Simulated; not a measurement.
# Single-point calculation, with input and output: C₂LiO

- system: C₂LiO, multiplicity 2
- method: UKS B3LYP-D4/def2-TZVPP

The geometry comes from this level: PBE0-D4/def2-TZVP.

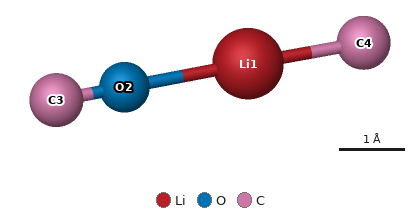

*The input geometry (ball-and-stick view, seen at a tilt; atoms are numbered from 1 in the order of the input). Sticks mark near contacts.*

### Input file
```yaml
crystal:
  periodic: [false, false, false]
  atoms:
    - {symbol: Li, position_ang: [0.705997, 0.566665, 0.455047]}
    - {symbol: O, position_ang: [-0.727018, -0.573856, -0.463644]}
    - {symbol: C, position_ang: [-1.518637, -1.200368, -0.967859]}
    - {symbol: C, position_ang: [2.061297, 1.619612, 1.308841]}
basis:
  gaussian: {orbitals: def2-TZVPP}
magnetization: {spin_polarized: true, initial_magnetization: 1}
hamiltonian: {xc: {name: B3LYP}, dispersion: d4}
```

Run on 2 threads of Intel Xeon @ 2.90GHz, 31 GiB of memory available, shared host.

Command:
```bash
dft run in.yaml --threads 2 --pin off --events-out ev --progress --plain --max-ram 4352MiB
```

### The program's output
```
Functional definition: B3LYP
  name "B3LYP"
  cite "Stephens, Devlin, Chabalowski & Frisch, J. Phys. Chem. 98, 11623 (1994) doi:10.1021/j100096a001"
  cite "Becke, Phys. Rev. A 38, 3098 (1988) doi:10.1103/PhysRevA.38.3098"
  cite "Lee, Yang & Parr, Phys. Rev. B 37, 785 (1988) doi:10.1103/PhysRevB.37.785"
  cite "Vosko, Wilk & Nusair, Can. J. Phys. 58, 1200 (1980) doi:10.1139/p80-159"
  parameter a0 = 0.2
  parameter ax = 0.72
  parameter ac = 0.81
  exchange = (1 - a0 - ax)*slater_x + ax*b88_x + a0*exact_x
  correlation = (1 - ac)*vwn_rpa_c + ac*lyp_c
656 factors; their error is unknown
mean field evaluation 1: about -4315.8688 eV, gradient 3.2e1 eV
mean field evaluation 2: about -4253.6391 eV, gradient 7.2e1 eV
mean field evaluation 4: about -4320.0954 eV, gradient 4.7e0 eV
mean field evaluation 8: about -4320.2366 eV, gradient 1.1e-1 eV
mean field evaluation 16: about -4320.2434 eV, gradient 6.2e-2 eV
mean field evaluation 32: about -4321.0514 eV, gradient 5.7e-3 eV
mean field evaluation 64: about -4321.0514 eV, gradient 1.2e-3 eV
mean field evaluation 96: about -4321.0514 eV, gradient 1.1e-2 eV
mean field evaluation 128: about -4321.0514 eV, gradient 2.1e-3 eV
mean field evaluation 160: about -4321.0514 eV, gradient 1.2e-3 eV
mean field evaluation 192: about -4321.0514 eV, gradient 1.0e-2 eV
mean field evaluation 224: about -4321.0517 eV, gradient 1.6e-2 eV
mean field evaluation 256: about -4321.0432 eV, gradient 3.8e-1 eV
mean field evaluation 288: about -4321.0514 eV, gradient 1.0e-3 eV
mean field evaluation 320: about -4321.0514 eV, gradient 4.0e-2 eV
mean field evaluation 352: about -4321.0509 eV, gradient 3.3e-1 eV
mean field -4321.05144924 eV, -158.7957118458 hartree, gradient 2.7e-6 eV, S^2 1.733431; 9 other end points of the search recorded, 0 dependent functions left out
reference -4321.05168526 eV, -158.7957205193 hartree; 12, 11 occupied and 100, 101 virtual orbitals, 656 factors
Total energy: -4321.11165444 eV, -158.7979243462 hartree
```

### Results in brief

```csv
quantity,value
outcome,converged
total energy,−4321.1117 eV
mean-field energy,−4321.0517 eV
dispersion energy,−0.0600 eV
⟨S²⟩,1.733
SCF solution under orbital rotations,stable
wall time,2.2 min (CPU time 4.2 min)
peak memory,0.26 GiB
```

### Remarks

⟨S²⟩ is 1.73 against 0.75 for a pure state: the solution is spin-contaminated.
